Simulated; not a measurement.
Geometry relaxation, with input and output: N2

The run: geometry relaxation of N2. Method and program: RKS PBE0-D4/def2-TZVP.

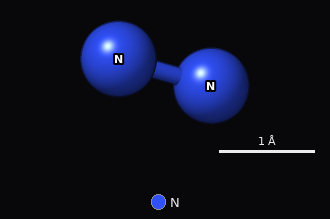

The input geometry (ball-and-stick view, seen at an oblique angle). Bond lengths as drawn: N–N 1.09 Å.

Input file
```yaml
crystal:
  periodic: [false, false, false]
  atoms:
    - {symbol: N, position_ang: [0.004168, 0.111576, -3.568975]}
    - {symbol: N, position_ang: [-0.556805, 0.135744, -2.635754]}
basis:
  gaussian: {orbitals: def2-TZVP}
hamiltonian: {xc: pbe0, dispersion: d4}
relax: {f_tol: 0.005, max_steps: 200}
```

Machine: 4 threads of Arm Neoverse V1, 23 GiB of memory available, shared host.

Launch command:
```bash
dft run in.yaml --threads 4 --pin off --events-out ev --progress --plain --max-ram 9574MiB
```

Log
```
Functional definition: PBE0
  name "PBE0"
  cite "Adamo & Barone, J. Chem. Phys. 110, 6158 (1999) doi:10.1063/1.478522"
  cite "Perdew, Burke & Ernzerhof, Phys. Rev. Lett. 77, 3865 (1996) doi:10.1103/PhysRevLett.77.3865"
  parent pbe
  parameter a = 0.25
  parameter kappa = 0.804
  parameter beta = 0.06672455060314922
  exchange = (1 - a)*pbe_x(kappa = kappa, mu = beta*pi^2/3) + a*exact_x
  correlation = pbe_c(beta = beta)
310 factors; their error is unknown
mean field evaluation 1: about -2977.2089 eV, gradient 2.3e1 eV
mean field evaluation 2: about -2977.7430 eV, gradient 1.5e1 eV
mean field evaluation 4: about -2978.1695 eV, gradient 6.8e-2 eV
mean field evaluation 8: about -2978.1854 eV, gradient 3.4e-3 eV
mean field -2978.18539629 eV, -109.4462946269 hartree, gradient 3.9e-6 eV, S^2 0.000000; 0 other end points of the search recorded, 0 dependent functions left out
the calculation of the forces begins
reference -2978.18541200 eV, -109.4462952046 hartree; 7, 7 occupied and 55, 55 virtual orbitals, 310 factors
relax step   1: F+E_penalty+E_count = -2978.19338554 eV  Δ(F+E_penalty+E_count) = +0.000e0 eV  max|allowed force component| = 4.938e-2 eV/Å  Δτ_max = 0.0000 Å  (22 SCF iters, accepted)
these checks for a lower state are left out or cut short: starts, cluster_reference, orbital_swaps, neighbouring_geometries, increment
310 factors; their error is unknown
mean field evaluation 16: about -2978.1853 eV, gradient 2.5e-1 eV
mean field -2978.18540637 eV, -109.4462949974 hartree, gradient 4.7e-6 eV, S^2 0.000000; 0 other end points of the search recorded, 0 dependent functions left out
the calculation of the forces begins
reference -2978.18542209 eV, -109.4462955752 hartree; 7, 7 occupied and 55, 55 virtual orbitals, 310 factors
relax step   2: F+E_penalty+E_count = -2978.19339562 eV  Δ(F+E_penalty+E_count) = -1.007e-5 eV  max|allowed force component| = 9.188e-3 eV/Å  Δτ_max = 0.0002 Å  (28 SCF iters, accepted)
these checks for a lower state are left out or cut short: starts, cluster_reference, orbital_swaps, neighbouring_geometries, increment
310 factors; their error is unknown
mean field -2978.18540673 eV, -109.4462950107 hartree, gradient 4.7e-6 eV, S^2 0.000000; 0 other end points of the search recorded, 0 dependent functions left out
the calculation of the forces begins
reference -2978.18542245 eV, -109.4462955884 hartree; 7, 7 occupied and 55, 55 virtual orbitals, 310 factors
relax step   3: F+E_penalty+E_count = -2978.19339598 eV  Δ(F+E_penalty+E_count) = -3.619e-7 eV  max|allowed force component| = 7.600e-6 eV/Å  Δτ_max = 0.0000 Å  (28 SCF iters, accepted)
310 factors; their error is unknown
mean field evaluation 32: about -2978.1853 eV, gradient 2.5e-1 eV
```

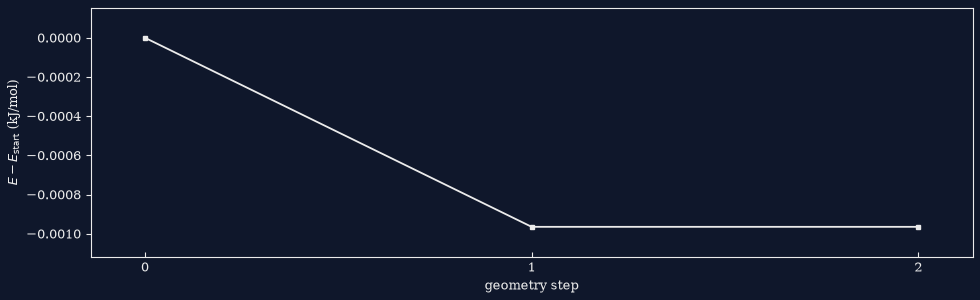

Progress of the relaxation, step by step (the first geometry is step 0 here and step 1 in the log). After 2 geometry steps the energy has fallen by next to nothing (0.0 kJ/mol). Largest force component: 0.049 eV/Å at the start, under 0.0001 eV/Å at the end. No atom moves by more than 0.005 Å after the best rigid fit.

```
mean field -2978.18540673 eV, -109.4462950107 hartree, gradient 4.7e-6 eV, S^2 0.000000; 1 other end points of the search recorded, 0 dependent functions left out
the calculation of the forces begins
reference -2978.18542245 eV, -109.4462955884 hartree; 7, 7 occupied and 55, 55 virtual orbitals, 310 factors
Total energy: -2978.19341170 eV, -109.4465891880 hartree
Atom 0 at     0.004261     0.111572    -3.569130 Å, force    -0.000005     0.000000     0.000008 eV/Å
Atom 1 at    -0.556898     0.135748    -2.635599 Å, force     0.000005    -0.000000    -0.000008 eV/Å
Dipole moment:     0.000000    -0.000000    -0.000000 e Å
```

Trajectory as extended XYZ (Å, eV, eV/Å), 3 frames, from step=1 to step=3
```
2
Properties=species:S:1:pos:R:3:forces:R:3 step=1 energy=-2978.19339
N     0.0042    0.1116   -3.5690    0.0297  -0.0013  -0.0494
N    -0.5568    0.1357   -2.6358   -0.0297   0.0013   0.0494
2
Properties=species:S:1:pos:R:3:forces:R:3 step=2 energy=-2978.19340
N     0.0043    0.1116   -3.5692   -0.0055   0.0002   0.0092
N    -0.5569    0.1357   -2.6356    0.0055  -0.0002  -0.0092
2
Properties=species:S:1:pos:R:3:forces:R:3 step=3 energy=-2978.19340
N     0.0043    0.1116   -3.5691    0.0000   0.0000   0.0000
N    -0.5569    0.1357   -2.6356    0.0000   0.0000   0.0000
```

Results in brief

| quantity | value |
| --- | --- |
| outcome | converged |
| total energy | −2978.1934 eV |
| mean-field energy | −2978.1854 eV |
| dispersion energy | −0.0080 eV |
| SCF solution under orbital rotations | stable |
| largest force (length of the vector) at the end | under 0.001 eV/Å |
| dipole moment | 0.00 D |
| wall time | 0.65 s (CPU time 1.9 s) |
| peak memory | 0.47 GiB |
